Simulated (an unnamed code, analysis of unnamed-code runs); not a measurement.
# Migration in Ba2ZnF6 (I4/mmm): V_F hop (2.8 Å), charge +1, part 2 of 4

Aim: the barrier of one jump in Ba2ZnF6 (I4/mmm) at charge +1: V_F hop (2.8 Å). The model is a cell of 36 host atoms with 1 F taken out; F is the atom that moves.

unnamed code; plane-wave PAW DFT, LDA; nudged elastic band between two relaxed defect structures at fixed charge in a uniform background.

So far: Set-up; Relaxation of the start point, charge +1.

## Step 3: Relaxation of the end point, charge +1

Level of this step: plane-wave PAW DFT, LDA; relaxation of all atoms of a defect supercell at fixed charge in a uniform background (unnamed code).

The end point is relaxed in the same cell and settings, so that the two energies compare.

Input file qp1.end/input.yaml:

```yaml
crystal:
  lattice:
    - [0.0, -8.07388578, 0.0]
    - [8.07388578, 0.0, 0.0]
    - [-2.01847145, 2.01847145, 7.75712518]
  atoms:
    - { symbol: Ba, position: [0.42505015, 0.42505015, 0.7002006] }
    - { symbol: Ba, position: [0.07494985, 0.07494985, 0.2997994] }
[... 14 atom lines left out ...]
    - { symbol: F, position: [0.375, 0.625, 0.5] }
    - { symbol: F, position: [0.0, 0.75, 0.0] }
    - { symbol: Ba, position: [0.92505015, 0.42505015, 0.7002006] }
[... 3 atom lines left out ...]
    - { symbol: F, position: [0.68830179, 0.18830179, 0.75320716] }
[... 1 atom line left out ...]
    - { symbol: F, position: [0.689682, 0.689682, 0.758728] }
[... 3 atom lines left out ...]
    - { symbol: Ba, position: [0.57494985, 0.57494985, 0.2997994] }
    - { symbol: Zn, position: [0.75, 0.75, 0.0] }
[... 1 atom line left out ...]
    - { symbol: F, position: [0.75, 0.5, 0.0] }
    - { symbol: F, position: [0.625, 0.875, 0.5] }
    - { symbol: F, position: [0.875, 0.625, 0.5] }
    - { symbol: F, position: [0.5, 0.75, 0.0] }
total_charge: 1
basis:
  ecutwfc: 420
  xc_grid: 2
hamiltonian:
  xc: lda
kpoints:
  mp_grid: { grid: [1, 1, 1] }
scf:
  occupations: { method: fixed }
  max_iter: 60
output:
  forces: true
relax:
  f_tol: 0.02
  max_steps: 70
  random_displacement: { amplitude: 0.03, seed: 7251 }
```

Run with:

```sh
$ dft run input.yaml --threads 4 --pin off --max-ram 7536MiB --backend cpu --events-out ev --progress --plain --runs-dir out
```

Numbers of over 12 decimals in the logs are rounded to 6 here.

What it wrote:

```text
[...]
Crystal: 35 atoms, lattice volume = 505.669 Å³
Basis set: ecut = 420 eV, 9911 PW (Γ), exchange–correlation on 108×108×120 points (8 copies of the dense FFT grid, shifted against one another)
Bands: 179, of which v1, the nominal top of the filled ones, is band 144 counted from 1 (143 counted from 0)
Symmetry: 1 space group operations
k-points: 1
[...]
SCF iter   1: F=—  HF=-77540.906968 eV  |F-HF|=—  |Δ(HF+E_count)|=         —  Δρ=1.05e-2  dr2=5.99e-1  ethr=1.77e-3  ⟨swp⟩=4.0  Hψ=602  notcnv=0  defer=33
[...]
SCF iter   8: F=-77540.722812 eV  HF=-77540.722813 eV  |F-HF|=9.08e-7  |Δ(HF+E_count)|=   3.71e-6  Δρ=2.45e-5  dr2=2.06e-6  ethr=3.47e-9  ⟨swp⟩=3.0  Hψ=607  notcnv=0
SCF 1 converged in 8 iterations: F = -77540.722812 eV  dr2 = 2.06e-6
[...]
- { symbol: F, position: [0.123696, 0.374623, 0.499248] }
    - { symbol: F, position: [0.384550, 0.133533, 0.501688] }
    - { symbol: F, position: [0.005480, 0.217685, 0.024007] }
    - { symbol: Ba, position: [0.421892, 0.923117, 0.694430] }
    - { symbol: Ba, position: [0.078736, 0.575382, 0.305176] }
    - { symbol: Zn, position: [0.246515, 0.753260, -0.000271] }
    - { symbol: F, position: [0.305821, 0.812330, 0.245559] }
    - { symbol: F, position: [0.193751, 0.685180, 0.754020] }
[...]
- { symbol: Ba, position: [0.937625, 0.429786, 0.713653] }
    - { symbol: Ba, position: [0.570667, 0.057697, 0.285873] }
    - { symbol: Zn, position: [0.748991, 0.251842, 0.000521] }
[...]
- { symbol: Ba, position: [0.920292, 0.927922, 0.698227] }
    - { symbol: Ba, position: [0.574609, 0.577778, 0.284931] }
    - { symbol: Zn, position: [0.752111, 0.747836, -0.004660] }
[...]
- { symbol: F, position: [0.800684, 0.507792, 0.030364] }
    - { symbol: F, position: [0.624746, 0.872568, 0.499076] }
    - { symbol: F, position: [0.865008, 0.615904, 0.498667] }
    - { symbol: F, position: [0.502203, 0.715696, 0.008771] }
[key lines of the parts left out:]
SCF converged after 8 iterations
Free energy (F): -77541.693130 eV
Fermi energy:    5.949678 eV
```

Run time: 21 s. Hardware: 4 threads of Arm Neoverse V1, shared host; peak memory 0.58 GiB.

Step by step:

```csv
step,energy less that of the first step (eV),largest force component (eV/Å)
1,0.0000,1.0994
2,-0.5810,0.5381
3,-0.8349,0.4073
4,-0.8851,0.3072
5,-0.9359,0.0271
6,-0.9359,0.0271
7,-0.9610,0.0313
8,-0.9566,0.0867
9,-0.9680,0.0642
10,-0.9558,0.1938
11,-0.9703,0.0026
```

Relaxation steps 8, 10 were tried and not accepted.

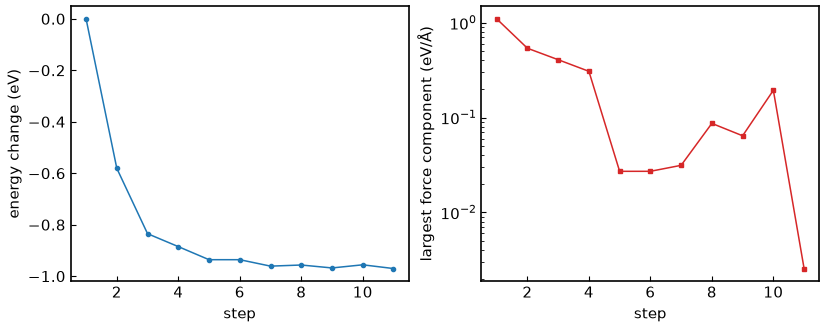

Energy and largest force along the relaxation.

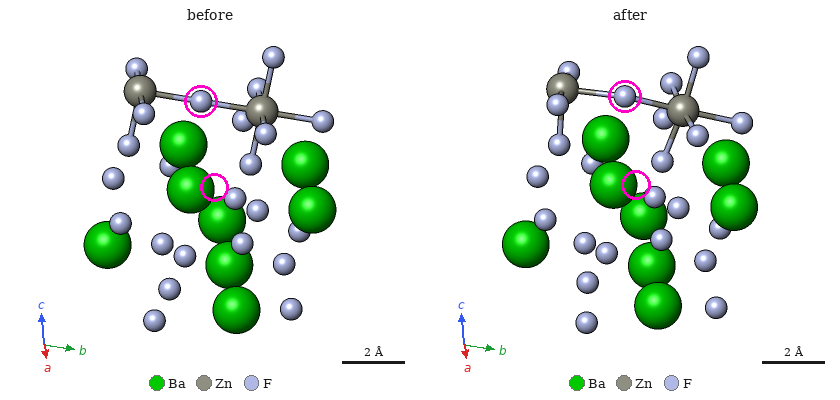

Before and after: the atoms that start within 5 Å of the centre. F32, which moves most, is ringed if it is among them. A ring with no atom in it marks the middle of the ideal hop.

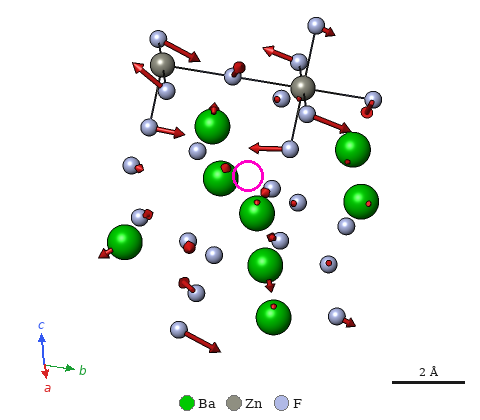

Displacements in the relaxation from the typed sites near the centre, exaggerated, the mean shift taken out; the longest in the cell stands for 0.42 Å. A ring marks the middle of the ideal hop wherever no atom is near it.

The atoms that moved most (Å, from the sites as typed, ahead of the random displacement, the mean shift of all atoms taken out):

```csv
atom,dx,dy,dz,length
F32,0.000,-0.350,0.236,0.422
F27,0.364,0.004,-0.130,0.387
F18,0.372,0.001,-0.085,0.382
F24,0.002,0.286,-0.250,0.380
F6,-0.001,-0.367,-0.023,0.368
F9,-0.311,0.002,0.187,0.363
F15,0.002,0.321,0.013,0.322
F25,-0.312,0.017,-0.052,0.317
```

Neighbours of F25 at the end:

```csv
atom,distance (Å)
Zn30,1.912
Ba1,2.721
Ba19,2.725
F17,2.745
F32,2.777
F34,2.785
F35,2.822
F18,2.826
F24,2.883
```

This step gave:

* free energy: -77541.6931 eV
* largest move from the ideal geometry of this structure, a common shift of the far atoms taken out: 0.4261 Å

The relaxation gained 0.970 eV and ended with a largest force component of 0.0026 eV/Å. The end lies 0.410 eV below the start.

(Continued in part 3 of 4.)

[Logs are printed without paths, hosts, clocks, repeated set-up lines and the standing remarks that a program may print on its own settings, such as how far it seeks lower states.]

[Hosts, paths, dates, database ids (printed as entryN), source tags and the programs' standing remarks are cut or masked in the printed files.]
